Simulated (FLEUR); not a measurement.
**Collinear magnetic orders of LuTiGe with FLEUR**

Wanted: the moments of LuTiGe and the energy of each order that was tried.

Program: FLEUR MaX-R8.1. Level of theory: PBE; all-electron FLAPW, Dirac cores, scalar-relativistic bands. Results are calculated unless marked as measured.

**1. Starting point**

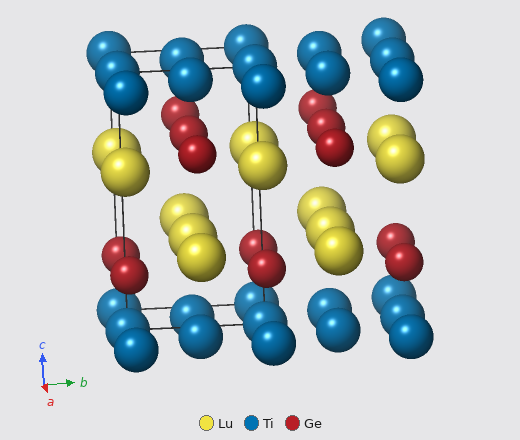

The cell as given, slightly off an axis (lutetium yellow, titanium blue, germanium red). 2×2×1 cells are drawn. Some periodic images of atoms are drawn too.

Coordinates:

```cif
data_structure
_symmetry_space_group_name_H-M 'P 1'
_symmetry_Int_Tables_number 1
_cell_length_a 3.9850
_cell_length_b 3.9850
_cell_length_c 7.5182
_cell_angle_alpha 90.000
_cell_angle_beta 90.000
_cell_angle_gamma 90.000
_cell_volume 119.39
loop_
_atom_site_label
_atom_site_type_symbol
_atom_site_fract_x
_atom_site_fract_y
_atom_site_fract_z
_atom_site_occupancy
Lu1 Lu 0.00000 0.50000 0.34693 1
Lu2 Lu 0.50000 0.00000 0.65307 1
Ti3 Ti 0.50000 0.50000 0.00000 1
Ti4 Ti 0.00000 0.00000 0.00000 1
Ge5 Ge 0.50000 0.00000 0.25176 1
Ge6 Ge 0.00000 0.50000 0.74824 1
```

The cell comes from a database of computed structures and need not be the stable phase.

**2. Start 1: ferro ++**

The parallel start comes first: it shows whether parallel moments hold.

inpgen writes inp.xml from crystal.txt; cutoffs, mixing, functional, smearing and local orbitals are then set in the file. The k list default-1 (kpts.xml, not shown) is a Γ-centred 8×8×4 mesh; where the ranks do not divide the number of points, some are split in two of half the weight.

inp.xml reads:

```
<?xml version="1.0" encoding="UTF-8" standalone="no"?>
<fleurInput fleurInputVersion="0.39">
   <comment>
      LuTiGe
   </comment>
   <calculationSetup>
      <cutoffs Kmax="3.6" Gmax="10.8" GmaxXC="10.8" numbands="0"/>
      <scfLoop itmax="90" minDistance="0.00002" maxIterBroyd="15" imix="Anderson" alpha="0.05" precondParam="0.0" spinf="2.0" sdNocoIR="T"/>
      <coreElectrons ctail="T" frcor="F" kcrel="0" coretail_lmax="0"/>
      <xcFunctional name="pbe" relativisticCorrections="F"/>
      <magnetism jspins="2"/>
      <soc l_soc="F" theta="0.0" phi="0.0" spav="F"/>
      <expertModes spex="0" secvar="F"/>
      <geometryOptimization l_f="F" forcealpha="1.0" forcemix="BFGS" epsdisp="0.00001" epsforce="0.00001"/>
      <ldaU l_linMix="F" mixParam="0.05" spinf="1.0"/>
   </calculationSetup>
   <cell>
      <bzIntegration valenceElectrons="102.0" mode="hist" fermiSmearingEnergy="0.00110248">
         <kPointListSelection listName="default-1"/>
         <xi:include xmlns:xi="http://www.w3.org/2001/XInclude" href="kpts.xml"> </xi:include>
      </bzIntegration>
      <xi:include xmlns:xi="http://www.w3.org/2001/XInclude" href="sym.xml"> </xi:include>
      <bulkLattice scale="1.0">
         <bravaisMatrix>
            <row-1>    7.5304907559144958     0.0000000000000000     0.0000000000000000</row-1>
            <row-2>    0.0000000000000000     7.5304907559144958     0.0000000000000000</row-2>
            <row-3>    0.0000000000000000     0.0000000000000000    14.2073010609589225</row-3>
         </bravaisMatrix>
      </bulkLattice>
   </cell>
   <atomSpecies>
      <species name="Lutetium (Lu)" element="Lu" atomicNumber="71">
         <mtSphere radius="2.8" gridPoints="925" logIncrement="0.014"/>
         <atomicCutoffs lmax="10" lnonsphr="8"/>
         <electronConfig flipSpins="F">
            <coreConfig>(1s1/2) (2s1/2) (2p1/2) (2p3/2) (3s1/2) (3p1/2) (3p3/2) (4s1/2) (3d3/2) (3d5/2) (4p1/2) (4p3/2) (4d3/2) (4d5/2)</coreConfig>
            <valenceConfig>(5s1/2) (5p1/2) (5p3/2) (6s1/2) (4f5/2) (4f7/2) (5d3/2) (5d5/2)</valenceConfig>
            <stateOccupation state="(5d3/2)" spinUp="0.200000" spinDown="0.200000"/>
            <stateOccupation state="(5d5/2)" spinUp="0.300000" spinDown="0.300000"/>
         </electronConfig>
         <energyParameters s="6" p="6" d="5" f="4"/>
         <lo type="SCLO" l="0" n="5" eDeriv="0"/>
         <lo type="SCLO" l="1" n="5" eDeriv="0"/>
      </species>
      <species name="Titanium (1.002" element="Ti" atomicNumber="22">
         <mtSphere radius="2.53" gridPoints="837" logIncrement="0.014"/>
         <atomicCutoffs lmax="10" lnonsphr="8"/>
         <electronConfig flipSpins="F">
            <coreConfig>(1s1/2) (2s1/2) (2p1/2) (2p3/2)</coreConfig>
            <valenceConfig>(3s1/2) (3p1/2) (3p3/2) (4s1/2) (3d3/2) (3d5/2)</valenceConfig>
            <stateOccupation state="(3d3/2)" spinUp="0.4" spinDown="0.4"/>
            <stateOccupation state="(3d5/2)" spinUp="1.101" spinDown="0.099"/>
         </electronConfig>
         <energyParameters s="4" p="4" d="3" f="4"/>
         <lo type="SCLO" l="0" n="3" eDeriv="0"/>
         <lo type="SCLO" l="1" n="3" eDeriv="0"/>
      </species>
      <species name="Germanium (Ge)" element="Ge" atomicNumber="32">
         <mtSphere radius="2.53" gridPoints="837" logIncrement="0.015"/>
         <atomicCutoffs lmax="10" lnonsphr="8"/>
         <electronConfig flipSpins="F">
            <coreConfig>(1s1/2) (2s1/2) (2p1/2) (2p3/2) (3s1/2) (3p1/2) (3p3/2)</coreConfig>
            <valenceConfig>(4s1/2) (3d3/2) (3d5/2) (4p1/2) (4p3/2)</valenceConfig>
            <stateOccupation state="(4p1/2)" spinUp="0.333333" spinDown="0.333333"/>
            <stateOccupation state="(4p3/2)" spinUp="0.666667" spinDown="0.666667"/>
         </electronConfig>
         <energyParameters s="4" p="4" d="3" f="4"/>
      </species>
   </atomSpecies>
   <atomGroups>
      <atomGroup species="Lutetium (Lu)">
         <relPos label="                   1">-1.000/4.000 1.000/4.000 .3469308000</relPos>
         <relPos label="                   2">1.000/4.000 -1.000/4.000 -.3469308000</relPos>
         <force calculate="T" relaxXYZ="TTT"/>
      </atomGroup>
      <atomGroup species="Titanium (1.002">
         <relPos label="                   3">1.000/4.000 1.000/4.000 .0000000000</relPos>
         <relPos label="                   4">-1.000/4.000 -1.000/4.000 .0000000000</relPos>
         <force calculate="T" relaxXYZ="TTT"/>
      </atomGroup>
      <atomGroup species="Germanium (Ge)">
         <relPos label="                   5">1.000/4.000 -1.000/4.000 .2517627900</relPos>
         <relPos label="                   6">-1.000/4.000 1.000/4.000 -.2517627900</relPos>
         <force calculate="T" relaxXYZ="TTT"/>
      </atomGroup>
   </atomGroups>
   <output dos="F" band="F" slice="F">
      <bandDOS minEnergy="-.5*Htr" maxEnergy="0.5*Htr" sigma="0.015" storeEVData="T"/>
      <plotting iplot="0" polar="F">
         <plot TwoD="T" vec1="  1.0  0.0  0.0" vec2="  0.0  1.0  0.0" vec3="  0.0  0.0  1.0" zero="  0.0  0.0  0.0" file="plot"/>
      </plotting>
      <moessbauerParams electricFieldGradient="F" isomerShift="F" coreHyperfine="F" valenceHyperfine="F"/>
   </output>
</fleurInput>
```

crystal.txt reads:

```
LuTiGe
&input film=F cartesian=F /
3.98496409500  0.00000000000  0.00000000000
0.00000000000  3.98496409500  0.00000000000
0.00000000000  0.00000000000  7.51817995000
1.8897261246
1.0 1.0 1.0

6
71 0.00000000000  0.50000000000  0.34693080000
71 0.50000000000  0.00000000000  0.65306920000
22 0.50000000000  0.50000000000  0.00000000000 : 1.002
22 0.00000000000  0.00000000000  0.00000000000 : 1.002
32 0.50000000000  0.00000000000  0.25176279000
32 0.00000000000  0.50000000000  0.74823721000

&kpt div1=8 div2=8 div3=4 gamma=T /
```

Run with:

```console
OMP_NUM_THREADS=1 inpgen -f crystal.txt > inpgen.log  # inp.xml is then edited as shown
OMP_NUM_THREADS=1 mpirun -n 4 fleur_MPI > fleur.log
```

The program printed:

```text
Welcome to FLEUR        (www.flapw.de)
      MaX-Release 8.1          (www.max-centre.eu)

 ========== k-point set info ==========
 Selected k-point list: default-1
 k-point list type: mesh
 0 x 0 x 0
 Number of k points: 48

 ------------Calculation Setup---------------------------
 Number of MPI-tasks      :            4
 Number of PE/node        :            4
 Number of OMP-threads    :            1
 k-points in parallel     :            4
 pe's per k-point         :            1
 No of k-point loops      :           12
 Eigenvalue solver        :       lapack
 Number of basis functions:          692
 Approximate size of matrices (H+S) per k-point:         0.007 GB
 --------------------------------------------------------
 Iteration:     1   Distance:      11.41192700 me/bohr^3
 Iteration:     2   Distance:       7.68067472 me/bohr^3
 Iteration:     3   Distance:       6.32322277 me/bohr^3
 Iteration:     4   Distance:       5.44937740 me/bohr^3
 Iteration:     5   Distance:       3.40701864 me/bohr^3
 Iteration:     6   Distance:       2.52612813 me/bohr^3
 Iteration:     7   Distance:       1.67008618 me/bohr^3
 Iteration:     8   Distance:       1.32431305 me/bohr^3
 Iteration:     9   Distance:       0.78967358 me/bohr^3
 Iteration:    10   Distance:       0.64395654 me/bohr^3
[... 20 iterations left out ...]
 Iteration:    31   Distance:       0.00075148 me/bohr^3
 Iteration:    32   Distance:       0.00063798 me/bohr^3
 Iteration:    33   Distance:       0.00052731 me/bohr^3
 Iteration:    34   Distance:       0.00038360 me/bohr^3
 Iteration:    35   Distance:       0.00024346 me/bohr^3
 Iteration:    36   Distance:       0.00025367 me/bohr^3
 Iteration:    37   Distance:       0.00009328 me/bohr^3
 Iteration:    38   Distance:       0.00003340 me/bohr^3
 Iteration:    39   Distance:       0.00002586 me/bohr^3
 Iteration:    40   Distance:       0.00001417 me/bohr^3

 ********************************************************************
 Run finished successfully
 Stop message:
   all done
 ********************************************************************

--- out.xml (last complete iteration) ---
<iteration numberForCurrentRun="   40" overallNumber="   40">
         [... left out ...]
         <bandgap value="0.0000000000" units="eV"/>
         <sumValenceSingleParticleEnergies value="-36.0430191831" units="Htr"/>
         <FermiEnergy value="0.3125679620" units="Htr"/>
         <valenceDensity>
            <mtCharges spin="1">
               <mtCharge atomType="1" total="11.6170270" s="1.1416270" p="3.0847901" d="0.4034496" f="6.9844812"/>
               <mtCharge atomType="2" total="5.4503806" s="1.1401836" p="3.1327216" d="1.1657722" f="0.0097204"/>
               <mtCharge atomType="3" total="6.5555644" s="0.6394545" p="0.9012944" d="5.0053713" f="0.0074731"/>
            </mtCharges>
            <mtCharges spin="2">
               <mtCharge atomType="1" total="11.6730434" s="1.1430919" p="3.0892147" d="0.4546694" f="6.9835287"/>
               <mtCharge atomType="2" total="5.2038809" s="1.1349509" p="3.1236629" d="0.9341748" f="0.0093726"/>
               <mtCharge atomType="3" total="6.5528282" s="0.6396486" p="0.8986978" d="5.0056700" f="0.0070268"/>
            </mtCharges>
            <spinDependentCharge spin="1" total="51.1769245" interstitial="3.9309804" mtSpheres="47.2459441"/>
            <spinDependentCharge spin="2" total="50.8230755" interstitial="3.9635705" mtSpheres="46.8595050"/>
            <totalCharge value="102.0000000000"/>
         </valenceDensity>
         [... left out ...]
         <allElectronCharges>
            <spinDependentCharge spin="1" total="125.1769245" interstitial="3.9311383" mtSpheres="121.2457861"/>
            <spinDependentCharge spin="2" total="124.8230755" interstitial="3.9637285" mtSpheres="120.8593470"/>
            <totalCharge value="249.9999999793"/>
         </allElectronCharges>
         <magneticMomentsInMTSpheres units="muBohr">
            <globalMagMoment atomType="1" vec="0.00000   0.00000  -0.05602"/>
            <localMagMoment atomType="1" vec="0.00000   0.00000  -0.05602"/>
            <globalMagMoment atomType="2" vec="0.00000   0.00000   0.24650"/>
            <localMagMoment atomType="2" vec="0.00000   0.00000   0.24650"/>
            <globalMagMoment atomType="3" vec="0.00000   0.00000   0.00274"/>
            <localMagMoment atomType="3" vec="0.00000   0.00000   0.00274"/>
         </magneticMomentsInMTSpheres>
         <moessbauerParams unitsHFF="kG" unitsIS="e/bohr^3" unitsEFG="Htr/bohr^2">
         </moessbauerParams>
         <totalEnergy value="   -35068.2611826448" units="Htr">
            <sumOfEigenvalues value="   -21227.5361263799">
               <coreElectrons value="-21191.4931071968"/>
               <valenceElectrons value="-36.0430191831"/>
            </sumOfEigenvalues>
            <densityCoulombPotentialIntegral value="-58642.9423981176"/>
            <densityEffectivePotentialIntegral value="-59750.7944137018"/>
            <chargeDenXCDenIntegral value="-848.6411259235"/>
            <FockExchangeEnergyValence value="0.0000000000"/>
            <FockExchangeEnergyCore value="0.0000000000"/>
            <atomTypeDependentContributions atomType="1">
               <electronNucleiInteractionDifferentMTs value="36234.4503298990"/>
               <MadelungTerm value="-62.9845884314"/>
            </atomTypeDependentContributions>
            <atomTypeDependentContributions atomType="2">
               <electronNucleiInteractionDifferentMTs value="2024.3373686536"/>
               <MadelungTerm value="-17.7727637384"/>
            </atomTypeDependentContributions>
            <atomTypeDependentContributions atomType="3">
               <electronNucleiInteractionDifferentMTs value="5061.0083710760"/>
               <MadelungTerm value="-20.8537231858"/>
            </atomTypeDependentContributions>
            <tkbTimesEntropy value="0.0004510948"/>
            <freeEnergy value="-35068.2616337396"/>
            <extrapolationTo0K value="-35068.2614081922"/>
         </totalEnergy>
         <densityConvergence units="me/bohr^3">
            <chargeDensity spin="1" distance="0.0000104879"/>
            <chargeDensity spin="2" distance="0.0000081278"/>
            <overallChargeDensity distance="0.0000122978"/>
            <spinDensity distance="0.0000141732"/>
         </densityConvergence>
      </iteration>
```

Wall time 4.6 min (4 MPI ranks of Intel Xeon Platinum 8259CL at 2.50GHz (Skylake/Cascade Lake), shared host); peak memory 0.44 GiB; 18 min of CPU time.

Spin moment in the muffin-tin sphere by atom:

| atom | spin moment in the muffin-tin sphere (μB) |
| --- | --- |
| Lu1 | -0.056 |
| Lu2 | -0.056 |
| Ti3 | 0.246 |
| Ti4 | 0.246 |
| Ge5 | 0.003 |
| Ge6 | 0.003 |

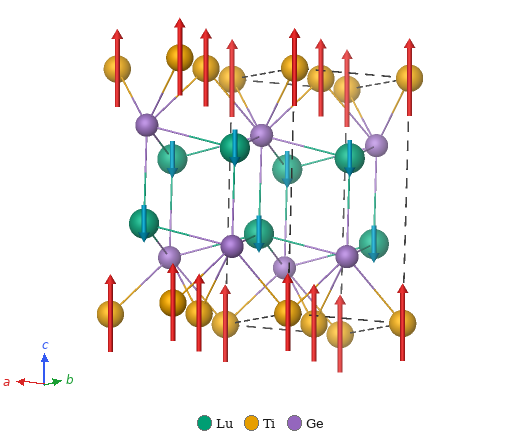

Spin moment in the muffin-tin sphere as arrows, the longest 0.246 μB. Up and down stand for the sign. Arrows give size and sign along the axis of quantisation, drawn up and down the page. Each arrow also spans its atom, so small moments look longer than they are. The two directions have two colours. 2×1×1 cells are drawn. Some periodic images of atoms are drawn too.

Read from the output:

- free energy: -954256.0123 eV
- program's band gap on this mesh (in a metal only a level spacing): 0 eV
- magnetization: 0.3538 μB
- final state: ferromagnetic, with opposed induced moments

After 40 cycles the largest moment stands at 0.246 μB.

[end of part 1 of 3]

[Logs and program files are shortened in this print: banners, set-up blocks, solver, clock and traceback lines can be left out without a mark of their own.]

[Logs are printed without paths, hosts, clocks, repeated set-up lines and the standing remarks that a program may print on its own settings, such as how far it seeks lower states.]

[Hosts, paths, dates, database ids (printed as entryN), source tags and the programs' standing remarks are cut or masked in the printed files.]

[Where a cell is said to come from a database of computed structures, the database is the Materials Project.]
